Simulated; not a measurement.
## Electronic structure of YCo$_{5}$ in real space

Input

```
crystal:
  lattice:
    - [4.945, 0.0, 0.0]
    - [-2.4725, 4.2824956217, 0.0]
    - [0.0, 0.0, 3.968]
  atoms:
    - { symbol: "Y", position: [0.0, 0.0, 0.0], spin: -0.3 }
    - { symbol: Co, position: [0.3333333333, 0.6666666667, 0.0], spin: 1.6 }
    - { symbol: Co, position: [0.6666666667, 0.3333333333, 0.0], spin: 1.6 }
    - { symbol: Co, position: [0.5, 0.0, 0.5], spin: 1.6 }
    - { symbol: Co, position: [0.5, 0.5, 0.5], spin: 1.6 }
    - { symbol: Co, position: [0.0, 0.5, 0.5], spin: 1.6 }
magnetization:
  spin_polarized: true
scf:
  occupations: { method: fermi_dirac, width: 0.05 }
output:
  forces: true
  stress: true
  populations: true
  eigenstates:
    nscf_kmesh: { grid: [16, 16, 20] }
    top_band: c60
    magnetocrystalline_anisotropy: {}
  write_density: true
  write_potential: true
  elf: true
  volumetric_format: npy
hamiltonian:
  hubbard: { sites: [{ species: Co, l: d, u_eff: 2.0 }] }
  xc: pbesol
kpoints:
  mp_grid: { grid: [12, 12, 14] }
```

Run with:

```sh
dft run input.yaml --threads 4 --pin off --max-ram 12288MiB --backend cpu --events-out ev --progress --plain --runs-dir out
```

Below, planes, directions and counts refer to the conventional cell (a = 4.94 Å, b = 4.94 Å, c = 3.97 Å, α = 90.00°, β = 90.00°, γ = 120.00°).

Space group P6/mmm; computed pressure about −6 GPa in this cell; Hubbard U of 2 eV on Co d only; the program warned that a lower state may break the symmetry; spin-polarised.

Method: DFT PBEsol+U, scalar-relativistic, plane waves, PAW.

The density is the valence pseudo-density of a PAW calculation; it isn't the true density close to the nuclei.

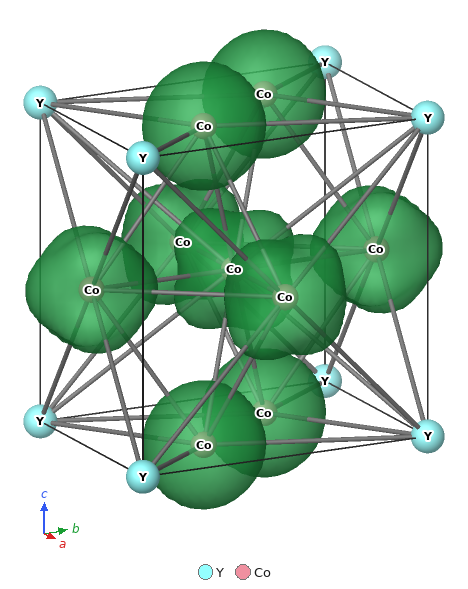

Figure 1. Isosurfaces of the spin density (up minus down) at +0.15 (green) and −0.15 e/Å³ (red), seen slightly off an axis. Sticks mark near contacts.

Which atoms carry the moments, and with what signs?

Answer. The spin density sits on Co: +1.7 μB (×5) in one cell of 6 atoms, with smaller moments on Y (up to −0.24 μB): parallel moments on the main sites in this solution. The cell of the calculation (6 atoms) carries 7.7 μB of net spin moment. Only one sign reaches the isovalue.

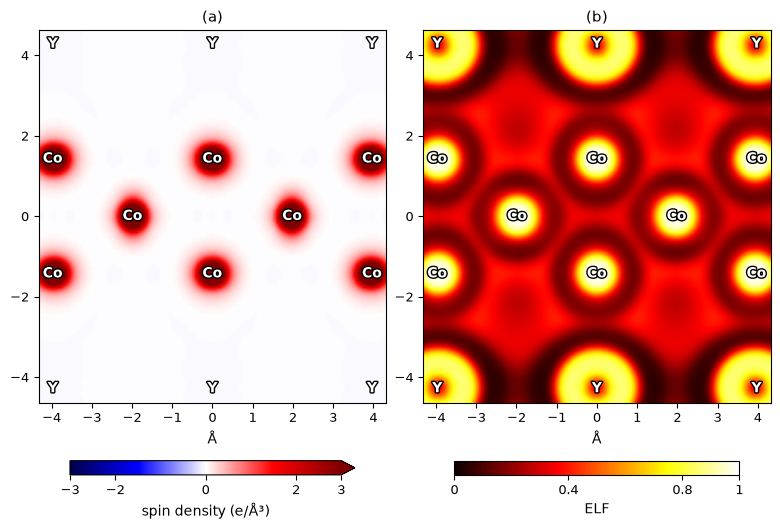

Figure 2. (a) spin density; (b) ELF on the (110) plane of the conventional cell.

Read the bonding off the picture.

Answer. The section cuts through Y and Co sites.
Co–Co (2.44 Å): the ELF is about 0.25 at the midpoint: no localised pair shows between them.
Y–Co (2.85 Å): the ELF is about 0.15 at the midpoint: no localised pair shows between them.
The features right at Y and Co lie inside the PAW spheres, where the map follows smoothed inner orbitals and isn't to be read closely.

Metal or insulator at this level of theory?

Answer. It is gapless in this calculation (a metal or semimetal).

The PBEsol+U single point behind this (6 atoms in its input) took 2.6 min of wall time on 4 threads of Intel Xeon 6975P-C (Granite Rapids), with a peak memory of 3.7 GiB. The host was shared, so the time is rough. The program was a development build.
